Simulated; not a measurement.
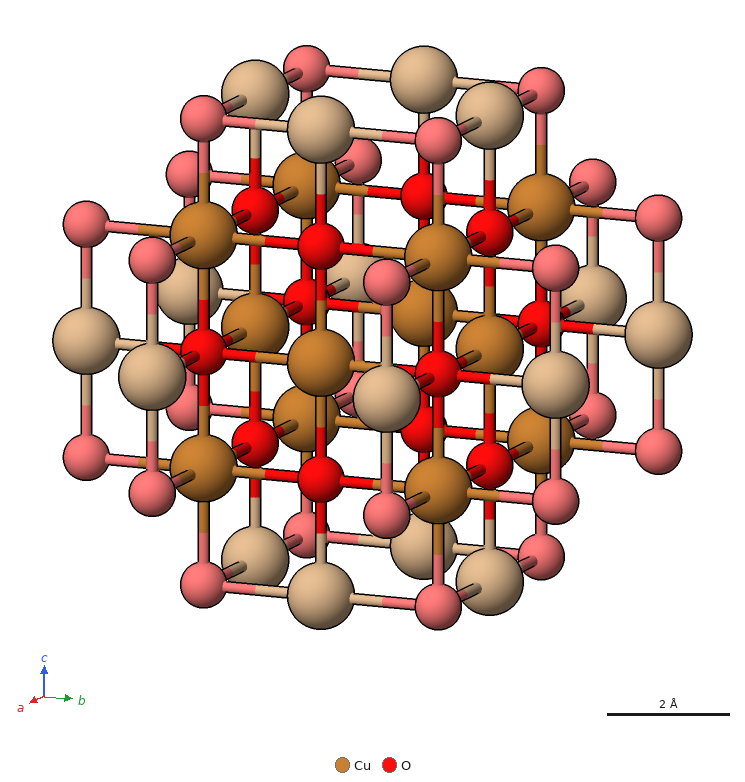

*The input geometry (ball-and-stick view of the cell of the calculation, seen slightly off an axis; neighbours outside the cell are drawn fainter). An atom can appear more than once, as a periodic image.*

**Single-point calculation, with input and output: CuO (part 1 of 3)**

CuO (6 atoms in the cell), computed with DFT PBE+U, scalar-relativistic, plane waves, PAW, Ueff = 4 eV on Cu d, spin-polarised.

The structure derives from a Materials Project entry.

The input
```yaml
crystal:
  lattice:
    - [4.2065038442, 0.0, 0.0]
    - [0.0, 4.2065038442, 0.0]
    - [0.0, 0.0, 3.9166990442]
  atoms:
    - { symbol: Cu, position: [0.0, 0.0, 0.0], spin: -0.05 }
    - { symbol: Cu, position: [0.0, 0.5, 0.5], spin: 0.14 }
    - { symbol: Cu, position: [0.5, 0.0, 0.5], spin: 0.14 }
    - { symbol: O, position: [0.0, 0.5, 0.0], spin: 0.04 }
    - { symbol: O, position: [0.5, 0.0, 0.0], spin: 0.04 }
    - { symbol: O, position: [0.0, 0.0, 0.5], spin: 0.04 }
basis:
  ecutwfc: 420
kpoints:
  mp_grid: { grid: [12, 12, 12] }
hamiltonian:
  xc: pbe
  hubbard: { sites: [{ species: Cu, l: d, u_eff: 4.0 }] }
scf:
  occupations: { method: gaussian, width: 0.15 }
output:
  forces: true
  stress: true
  eigenvalues: true
  populations: true
magnetization:
  spin_polarized: true
```

Launched with:
```bash
dft run input.yaml --threads 1 --pin off --max-ram 2560MiB --backend cpu --events-out ev --progress --plain --runs-dir out
```

Output
```
Cu: projections on atomic orbitals take those of the free atom [Ne] 3s2 3p6 3d10 4s1, of charge +0.00 (hamiltonian.pseudopotentials.projection_atoms); the dataset's partial waves leave at most 2.0e-6 of an orbital's norm unspanned inside its sphere
O: projections on atomic orbitals take those of the free atom [He] 2s2 2p4, of charge +0.00 (hamiltonian.pseudopotentials.projection_atoms); the dataset's partial waves leave at most 1.9e-8 of an orbital's norm unspanned inside its sphere
Engine: dft, aarch64-unknown-linux-gnu
Pseudopotentials: kind: paw
Pseudopotential: Cu, paw, valence charge 19, recommended cutoff 420 eV (normal), Cu.paw
Pseudopotential: O, paw, valence charge 6, recommended cutoff 420 eV (normal), O.paw
Functional definition: PBE
  parameter kappa = 0.804
  parameter beta = 0.06672455060314922
  exchange = pbe_x(kappa = kappa, mu = beta*pi^2/3)
  correlation = pbe_c(beta = beta)
Crystal: 6 atoms, lattice volume = 69.305 Å³
Basis set: ecut = 420 eV, 1329 PW (Γ), exchange–correlation on 60×60×54 points (8 copies of the dense FFT grid, shifted against one another)
Bands: 46, of which v1, the nominal top of the filled ones, is band 38 counted from 1 (37 counted from 0)
Symmetry: 16 space group operations
Space group: P4/mmm (ITA 123), of the structure as read, at distance tolerance 4.1e-5 Å
Magnetic group: BNS 123.339 (UNI 999), of the structure as read, at distance tolerance 4.1e-5 Å
k-points: 196 of 1728
Non-local potential: Cu, projectors of the file, l = 0: 3, l = 1: 2, l = 2: 3, l = 3: 1
Non-local potential: O, projectors of the file, l = 0: 2, l = 1: 2, l = 2: 1
PAW form: soft (Blöchl's): semilocal exchange-correlation on the pseudo side does not see the compensation charge
PAW one-centre angular grid: Cu, 590 points (default); XC on 64 Gauss nodes
PAW one-centre angular grid: O, 110 points (default); XC on 64 Gauss nodes
Initial density: superposition of atomic densities (chi_scale 0.1, normalization cell, long waves kept (reshape's long-wave potential 0.03 eV rms))
Starting moments: Σ|m| = 0.45 μB on 6 of 6 sites
Initial wavefunctions: pseudopotential atomic-orbital guess
Functional: x = pbe(κ = 0.804, μ = 0.2195149727645171), c = pbe(β = 0.06672455060314922)
```

The PBE+U single point behind this (6 atoms in its input) took 3.9 min on one thread of Arm Neoverse V1, with a peak memory of 1.3 GiB. The host was shared, and the program was a development build.
